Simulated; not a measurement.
# VF3: energies, forces and stress near the listed structure, part 2 of 4

Aim: see how energy, forces, stress and gap of VF3 answer to further strains and shifts, other functionals. Nothing is relaxed unless a step says so.

DFT PBE, scalar-relativistic, plane waves, PAW. Earlier steps stand in the parts before.

### Step 3. Reference: the cell as listed

input.yaml

```yaml
crystal:
  lattice:
    - [2.5840001544, 1.4918731847, 4.47933]
    - [-2.5840001544, 1.4918731847, 4.47933]
    - [0.0, -2.9837463695, 4.47933]
  atoms:
    - { symbol: V, position: [0.5, 0.5, 0.5], spin: 1.68 }
    - { symbol: V, position: [0.0, 0.0, 0.0], spin: 1.68 }
    - { symbol: F, position: [0.1501, 0.3499, 0.75] }
    - { symbol: F, position: [0.75, 0.1501, 0.3499] }
    - { symbol: F, position: [0.3499, 0.75, 0.1501] }
    - { symbol: F, position: [0.8499, 0.6501, 0.25] }
    - { symbol: F, position: [0.25, 0.8499, 0.6501] }
    - { symbol: F, position: [0.6501, 0.25, 0.8499] }
basis:
  ecutwfc: 420
kpoints:
  mp_grid: { grid: [9, 9, 9] }
hamiltonian:
  xc: pbe
scf:
  occupations: { method: gaussian, width: 0.1 }
output:
  forces: true
  stress: true
  eigenvalues: true
  populations: true
  write_density: true
  write_potential: true
  elf: true
  volumetric_format: npy
magnetization:
  spin_polarized: true
```

The run is started by

```sh
$ dft run input.yaml --threads 1 --pin off --max-ram 2560MiB --backend cpu --events-out ev --progress --plain --runs-dir out
```

Standard output:

```text
Warning: RAYON_NUM_THREADS=1 ignored (pool sized by the plan → 1); use --threads N
Engine: dft, x86_64-unknown-linux-gnu
Pseudopotentials: kind: paw
Pseudopotential: V, paw, valence charge 13, recommended cutoff 420 eV (normal), V.paw
Pseudopotential: F, paw, valence charge 7, recommended cutoff 420 eV (normal), F.paw
Functional definition: PBE
  parameter kappa = 0.804
  parameter beta = 0.06672455060314922
  exchange = pbe_x(kappa = kappa, mu = beta*pi^2/3)
  correlation = pbe_c(beta = beta)
Crystal: 8 atoms, lattice volume = 103.607 Å³
Basis set: ecut = 420 eV, 2001 PW (Γ), exchange–correlation on 72×72×72 points (8 copies of the dense FFT grid, shifted against one another)
Bands: 44, of which v1, the nominal top of the filled ones, is band 34 counted from 1 (33 counted from 0)
Symmetry: 12 space group operations
Space group: R-3c (ITA 167), of the structure as read, at distance tolerance 4.7e-5 Å
Magnetic group: BNS 167.103 (UNI 1333), of the structure as read, at distance tolerance 4.7e-5 Å
k-points: 85 of 729
Non-local potential: V, projectors of the file, l = 0: 3, l = 1: 2, l = 2: 3, l = 3: 1
Non-local potential: F, projectors of the file, l = 0: 2, l = 1: 2, l = 2: 1
PAW form: soft (Blöchl's): semilocal exchange-correlation on the pseudo side does not see the compensation charge
PAW one-centre angular grid: V, 590 points (default); XC on 64 Gauss nodes
PAW one-centre angular grid: F, 110 points (default); XC on 64 Gauss nodes
Initial density: superposition of atomic densities (chi_scale 0.1, normalization cell, long waves kept (reshape's long-wave potential 0.01 eV rms))
Starting moments: Σ|m| = 3.36 μB on 2 of 8 sites
Initial wavefunctions: pseudopotential atomic-orbital guess
Functional: x = pbe(κ = 0.804, μ = 0.2195149727645171), c = pbe(β = 0.06672455060314922)
SCF iter   1: F=—  HF=-10684.346337 eV  |F-HF|=—  |Δ(HF+E_count)|=         —  Δρ=1.04e-1 (↑1.04e-1 ↓4.88e-2)  dr2=2.29e1  dr2_m=1.12e0  M=4.000 μB ∫|m|=4.318 μB  β_m=0.30  ethr=3.10e-3  ⟨swp⟩=6.3  Hψ=28051  notcnv=0
Mixer restart at iter 1: flushing history
preconditioner: auto → Kerker (q_TF=auto, 2.543 Å⁻¹)  [metal: Δε(μ)=0.004 eV  Ē_g=11.320 eV  σ=0.100 eV  W_gap=0.02  n_scr=26 (ndim 8)  ℏωp=26.3 eV  f_vac=0.112  D(μ)=5.96/eV (n_scr^D=58)]
spin=Collinear: Kerker preconditioning applied to the charge; magnetization (m = ρ↑ − ρ↓) channel mixes plain (no charge-response kernel on spin).
SCF iter   2: F=—  HF=-10682.875277 eV  |F-HF|=—  |Δ(HF+E_count)|=    1.47e0  Δρ=5.21e-2 (↑5.21e-2 ↓2.00e-2)  dr2=6.32e0  dr2_m=3.91e-1  M=4.000 μB ∫|m|=4.194 μB  β_m=0.43  ethr=3.10e-3  ⟨swp⟩=3.0  Hψ=17007  notcnv=0  defer=502
SCF iter   3: F=—  HF=-10681.726900 eV  |F-HF|=—  |Δ(HF+E_count)|=    1.15e0  Δρ=1.66e-2 (↑1.66e-2 ↓1.02e-2)  dr2=1.15e0  dr2_m=3.60e-2  M=4.000 μB ∫|m|=4.137 μB  β_m=0.66  ethr=3.10e-3  ⟨swp⟩=2.6  Hψ=15659  notcnv=0  defer=490
SCF iter   4: F=—  HF=-10681.325771 eV  |F-HF|=—  |Δ(HF+E_count)|=   4.01e-1  Δρ=8.06e-3 (↑8.06e-3 ↓5.02e-3)  dr2=1.78e-1  dr2_m=4.89e-3  M=4.000 μB ∫|m|=4.110 μB  β_m=0.83  ethr=1.69e-3  ⟨swp⟩=2.8  Hψ=15823  notcnv=0  defer=492
SCF iter   5: F=—  HF=-10681.372301 eV  |F-HF|=—  |Δ(HF+E_count)|=   4.65e-2  Δρ=1.67e-3 (↑1.65e-3 ↓1.67e-3)  dr2=1.75e-2  dr2_m=1.46e-4  M=4.000 μB ∫|m|=4.106 μB  β_m=0.91  ethr=2.61e-4  ⟨swp⟩=2.5  Hψ=13825  notcnv=0  defer=493
SCF iter   6: F=—  HF=-10681.386210 eV  |F-HF|=—  |Δ(HF+E_count)|=   1.39e-2  Δρ=1.18e-3 (↑1.18e-3 ↓8.87e-4)  dr2=5.12e-3  dr2_m=3.61e-5  M=4.000 μB ∫|m|=4.105 μB  β_m=0.96  ethr=2.57e-5  ⟨swp⟩=2.5  Hψ=12384  notcnv=0  defer=493
SCF iter   7: F=—  HF=-10681.389409 eV  |F-HF|=—  |Δ(HF+E_count)|=   3.20e-3  Δρ=3.36e-4 (↑3.36e-4 ↓3.04e-4)  dr2=3.94e-4  dr2_m=7.72e-6  M=4.000 μB ∫|m|=4.104 μB  β_m=0.98  ethr=7.53e-6  ⟨swp⟩=2.5  Hψ=12819  notcnv=0  defer=493
SCF iter   8: F=—  HF=-10681.389945 eV  |F-HF|=—  |Δ(HF+E_count)|=   5.36e-4  Δρ=1.35e-4 (↑1.17e-4 ↓1.35e-4)  dr2=3.69e-5  dr2_m=2.56e-7  M=4.000 μB ∫|m|=4.104 μB  β_m=0.99  ethr=5.79e-7  ⟨swp⟩=2.1  Hψ=11097  notcnv=0  defer=493
SCF iter   9: F=—  HF=-10681.390025 eV  |F-HF|=—  |Δ(HF+E_count)|=   8.00e-5  Δρ=3.74e-5 (↑3.74e-5 ↓3.02e-5)  dr2=5.50e-6  dr2_m=3.72e-8  M=4.000 μB ∫|m|=4.104 μB  β_m=0.99  ethr=5.43e-8  ⟨swp⟩=2.0  Hψ=10902  notcnv=0  defer=493
SCF iter  10: F=—  HF=-10681.390034 eV  |F-HF|=—  |Δ(HF+E_count)|=   8.80e-6  Δρ=8.50e-6 (↑8.50e-6 ↓6.31e-6)  dr2=1.88e-7  dr2_m=8.45e-9  M=4.000 μB ∫|m|=4.104 μB  β_m=1.00  ethr=8.09e-9  ⟨swp⟩=2.1  Hψ=10860  notcnv=0  defer=493
SCF iter  11: F=-10681.390034 eV  HF=-10681.390034 eV  |F-HF|=3.85e-9  |Δ(HF+E_count)|=   2.32e-7  Δρ=2.32e-6 (↑2.32e-6 ↓1.41e-6)  dr2=1.11e-8  dr2_m=5.18e-10  M=4.000 μB ∫|m|=4.104 μB  ethr=1.47e-10  ⟨swp⟩=12.2  Hψ=48861  notcnv=0
SCF 1 converged in 11 iterations: F = -10681.390034 eV  dr2 = 1.11e-8
SCF converged after 11 iterations
Magnetization: 4.0000 μB (36.0000 up, 32.0000 down)
Absolute magnetization: 4.1116 μB (∫|ρ↑−ρ↓|, with the PAW one-centre terms)
Spin contamination: 0.0193 ħ² per cell (⟨S²⟩ above its minimum at these occupations)
Per-site moments (μB) at R_I (Å): [(1.525912779687741, 0.7984042517730967), (1.5259127796877436, 0.7984042517730968), (0.0068307396358328375, 0.7984042517730969), (0.006830739635832927, 0.7984042517730967), (0.006830739635832863, 0.7984042517730967), (0.006830739635832851, 0.7984042517730969), (0.006830739635832881, 0.7984042517730968), (0.006830739635833017, 0.7984042517730969)]
Free energy (F): -10681.390034 eV
Harris-Foulkes:  -10681.390034 eV  (|F-HF|=3.85e-9)
Internal energy: -10681.361944 eV  (E = F + TS)
E sigma→0 (E₀):  -10681.375989 eV
Entropy (-TS):   -0.028090 eV (-3.511 meV/atom)
Fermi energy:    5.763292 eV
--- Per-component energies (eV) ---
  E_band       = -845.213216
  E_kinetic    = 1902.468420
  E_local      = -6988.962620  (includes V_loc(G=0)·N_el)
  E_nonlocal   = 351.407251
  E_hartree    = 2808.744748
  E_xc         = -734.732883
  E_vxc        = -937.624511  (∫ρ·V_xc dr)
  E_paw        = -3428.821063  (= ΣΔE_a)
  E_vpaw       = -790.003099  (= ΣTr[D̂ρ^β])
  E_aug_tail   = 0.012993  (compensation charges beyond the density's cutoff)
  E_ewald      = -4591.478789
  E_smearing   = -0.028090  (= −TS)
  E_closure    = 0.000000  (closes the sum)
  Σ components = -10681.390034   (vs F -10681.390034, Δ=0.00e0)
--- Forces (eV/Å), atoms counted from 1 ---
  atom   1  V      0.00000000     0.00000000    -0.00000000
  atom   2  V      0.00000000     0.00000000     0.00000000
  atom   3  F     -0.04314018    -0.00000000    -0.00000000
  atom   4  F      0.02157009    -0.03736049    -0.00000000
  atom   5  F      0.02157009     0.03736049     0.00000000
  atom   6  F      0.04314018     0.00000000     0.00000000
  atom   7  F     -0.02157009     0.03736049     0.00000000
  atom   8  F     -0.02157009    -0.03736049    -0.00000000
  max |Σ_I F_I| component: 6.94e-18 eV/Å
--- Stress (GPa, compression-positive) ---
        1.962347      -0.000000      -0.000000
       -0.000000       1.962347      -0.000000
       -0.000000      -0.000000       2.143607
  P = ⅓ Tr σ = 2.0228 GPa (20.228 kbar)
--- Band table (eV; the first three rows and the last of 170) ---
  k-point 0 ↑: bands = ["-60.2566", "-60.2525", "-34.2074", "-34.1461", "-34.1298", "-34.1298", "-34.0729", "-34.0729", "-19.1279", "-18.5629", "-18.5629", "-18.3076", "-18.2852", "-18.2852", "-2.3816", "-2.0546", "-2.0546", "-1.3893", "-1.3504", "-1.3504", "-1.0277", "-1.0277", "-0.8461", "0.4992", "0.8534", "0.8534", "0.9402", "0.9915", "0.9915", "1.0021", "1.2192", "1.2192", "4.8463", "4.8463", "4.9316", "5.9154", "5.9154", "6.2751", "7.2002", "7.2002", "9.4875", "9.4875", "9.9404", "14.9846"]
  k-point 1 ↑: bands = ["-60.2564", "-60.2527", "-34.2055", "-34.1480", "-34.1282", "-34.1281", "-34.0747", "-34.0747", "-19.1034", "-18.5562", "-18.5554", "-18.3193", "-18.3068", "-18.2944", "-2.3397", "-2.0163", "-2.0141", "-1.3626", "-1.3280", "-1.3224", "-1.0689", "-1.0177", "-0.8574", "0.4635", "0.7524", "0.8092", "0.8547", "0.9522", "0.9559", "1.0303", "1.2145", "1.2256", "4.8987", "4.9039", "4.9840", "5.9245", "5.9249", "6.2390", "7.2328", "7.2456", "9.4068", "9.4112", "10.1100", "15.0123"]
  k-point 2 ↑: bands = ["-60.2561", "-60.2530", "-34.2003", "-34.1533", "-34.1234", "-34.1232", "-34.0798", "-34.0797", "-19.0327", "-18.5372", "-18.5336", "-18.3863", "-18.3348", "-18.3204", "-2.2200", "-1.9073", "-1.9029", "-1.3026", "-1.2912", "-1.2290", "-1.1636", "-0.9809", "-0.8815", "0.3295", "0.4773", "0.5017", "0.8403", "0.9041", "0.9194", "1.0558", "1.1919", "1.2185", "5.0429", "5.0539", "5.1268", "5.9182", "5.9187", "6.1347", "7.3580", "7.4005", "9.1728", "9.1944", "10.5930", "14.8327"]
  k-point 84 ↓: bands = ["-58.2795", "-58.2792", "-32.3472", "-32.3430", "-32.1383", "-32.1352", "-32.1203", "-32.1156", "-18.7209", "-18.6776", "-18.4149", "-18.4086", "-18.3805", "-18.3532", "-1.7411", "-1.5704", "-1.4820", "-1.2617", "-1.2340", "-1.0265", "-0.5477", "-0.5304", "-0.3315", "-0.0889", "-0.0701", "-0.0217", "0.8172", "0.8533", "1.0071", "1.0400", "1.0409", "1.0764", "7.5515", "7.5947", "7.8180", "7.9141", "7.9207", "7.9412", "8.8452", "8.9683", "9.3476", "9.4466", "12.5300", "12.8123"]
--- Löwdin populations: 8 sites ---
  site symbol       q [e]    m [muB]
     0      V     11.5051     1.9726
     1      V     11.5051     1.9726
     2      F      7.4707     0.0035
     3      F      7.4707     0.0035
     4      F      7.4707     0.0035
     5      F      7.4707     0.0035
     6      F      7.4707     0.0035
     7      F      7.4707     0.0035
  spilling = 0.002431 (of n_electrons = 68.000000)
```

It took 60 s on 1 thread of an x86-64 CPU, shared host; peak memory 0.86 GiB.

Site by site:

| atom | moment in the atom's sphere (μB) | Löwdin electrons |
| --- | --- | --- |
| V1 | 1.53 | 11.51 |
| V2 | 1.53 | 11.51 |
| F3 | 0.01 | 7.47 |
| F4 | 0.01 | 7.47 |
| F5 | 0.01 | 7.47 |
| F6 | 0.01 | 7.47 |
| F7 | 0.01 | 7.47 |
| F8 | 0.01 | 7.47 |

The Löwdin counts miss 0.17 of the 68 electrons, which the atomic orbitals do not span, so they are no charges.

Axes a, b and c in the maps are those of this run's conventional cell (a, b, c = 5.168, 5.168, 13.438 Å).

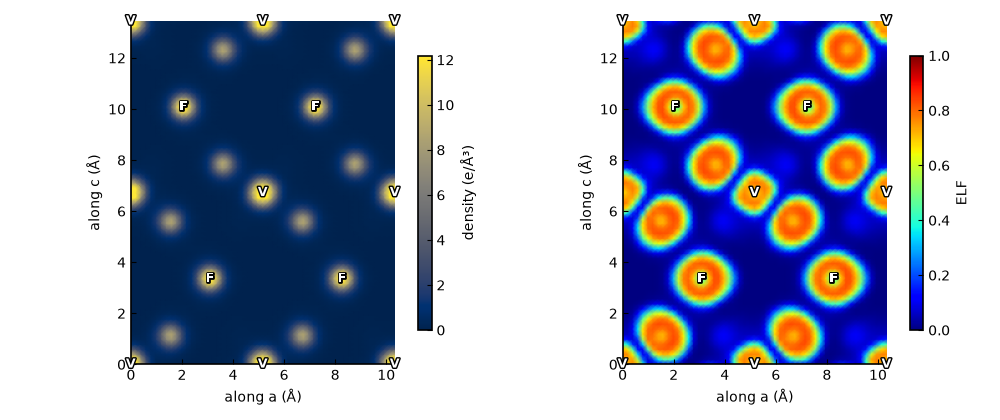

Density (left) and ELF (right) in a lattice plane of the grid's cell (edges 5.17 and 13.44 Å, at 0.000 of the third edge), which holds V and F. Only atoms in the plane are labelled; the density scale stops at 12.19 e/Å³. Both are smooth fields of the valence electrons: close to the nuclei they are not physical.

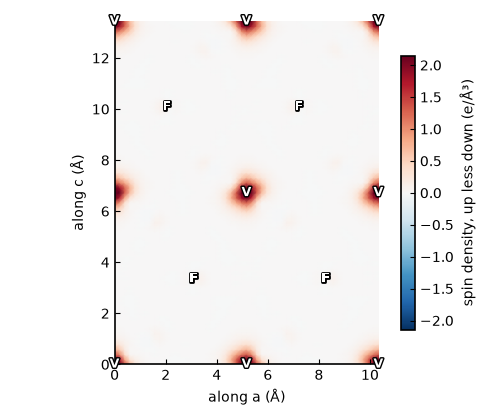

Spin density in a lattice plane of the grid's cell (edges 5.17 and 13.44 Å, at 0.000 of the third edge), which holds V and F.

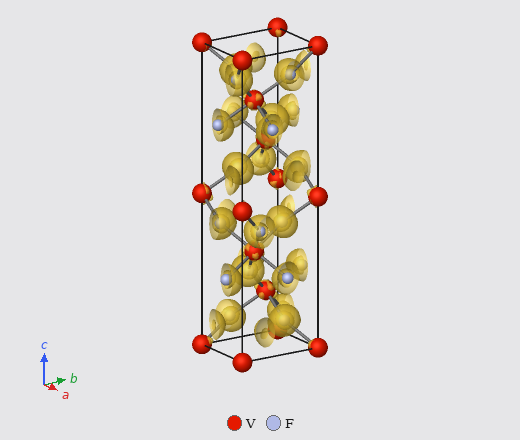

Surface of ELF = 0.77, drawn in one cell.

Maxima of ELF outside the ion cores: 0.84 in the shell around F, 0.6 Å from F; 0.83 beside F, off the lines to its neighbours, 0.6 Å from F.

(Continued in part 3 of 4.)
